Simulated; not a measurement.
# ZrPbO3: what the fields show

Input file:

```
crystal:
  lattice:
    - [4.208933, 0.0, 0.0]
    - [0.0, 4.208933, 0.0]
    - [0.0, 0.0, 4.208933]
  atoms:
    - { symbol: Pb, position: [0.5, 0.5, 0.5] }
    - { symbol: Zr, position: [0.0, 0.0, 0.0] }
    - { symbol: O, position: [0.0, 0.5, 0.0] }
    - { symbol: O, position: [0.0, 0.0, 0.5] }
    - { symbol: O, position: [0.5, 0.0, 0.0] }
hamiltonian:
  xc: pbesol
  pseudopotentials: { kind: paw }
kpoints:
  mp_grid: { grid: [6, 6, 6] }
  band_path:
    path:
      - [[0.0, 0.0, 0.0], [0.0, 0.5, 0.0], [0.5, 0.5, 0.0], [0.0, 0.0, 0.0], [0.5, 0.5, 0.5], [0.0, 0.5, 0.0]]
      - [[0.5, 0.5, 0.0], [0.5, 0.5, 0.5]]
    npoints: 14
scf:
  occupations: { method: fermi_dirac, width: 0.05 }
  n_extra_bands: 12
output:
  forces: true
  stress: true
  eigenvalues: true
  fatbands: true
  write_density: true
  write_potential: true
  elf: true
  volumetric_format: npy
```

Launched as:

```sh
dft run input.yaml --threads 2 --pin off --max-ram 5632MiB --backend cpu --events-out ev --progress --plain --runs-dir out
```

Below, planes, directions and counts refer to the conventional cell (a = 4.21 Å, b = 4.21 Å, c = 4.21 Å, α = 90.00°, β = 90.00°, γ = 90.00°).

Space group Pm-3m; a structure from a database of computed crystals, not necessarily the ambient phase; computed pressure about −7 GPa in this cell.

The calculation used Kohn-Sham DFT of a periodic cell, PBEsol, built-in PAW.

The density is the valence pseudo-density of a PAW calculation; it isn't the true density close to the nuclei.

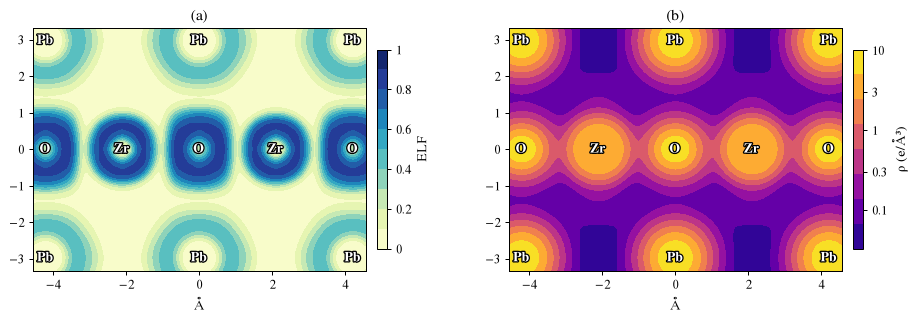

Figure 1. (a) electron localisation function; (b) valence electron density on the (110) plane of the conventional cell.

Read the bonding off the picture.

Answer.
- The section cuts through Pb, Zr and O sites.
- Zr–O (2.10 Å): ρ is about 0.67 e/Å³ halfway; the ELF peaks at about 0.85 in the valence shell of O, 0.6 Å from its nucleus, and drops to about 0.20 between the two atoms; no shared electron pair shows on this line.
- Pb–O (2.98 Å): the density is about 0.13 e/Å³ at the midpoint; the ELF is about 0.10 at the midpoint: no shared electron pair shows on this line.
- Between the atoms the lowest density in this plane is 0.03 e/Å³.
- The features right at Zr lie inside the PAW spheres, where the map follows smoothed inner orbitals and isn't to be read closely.

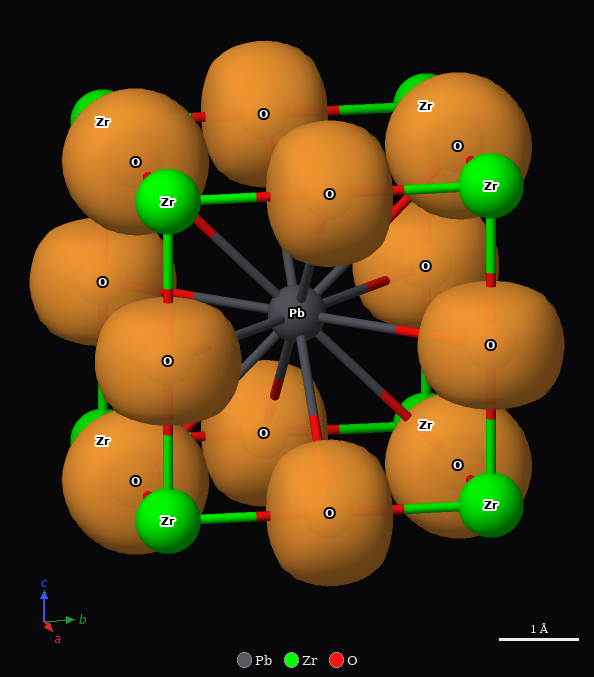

Figure 2. Isosurface of the electron localisation function at 0.65 (orange), seen slightly off an axis. Only the valence region is drawn (cores and ρ < 0.01 e/Å³ removed). Sticks mark near contacts.

Where are the electrons localised?

Answer. At this value the surface marks out three regions wrapped around O (the valence shell of each), counted in one cell of 5 atoms. Any copies at cell faces, edges or corners count once.

Does the calculation give a band gap?

Answer. It is gapped, with a Kohn–Sham gap of 2.2 eV on the k-point mesh (the band edges may lie off the mesh, which would make the gap smaller).
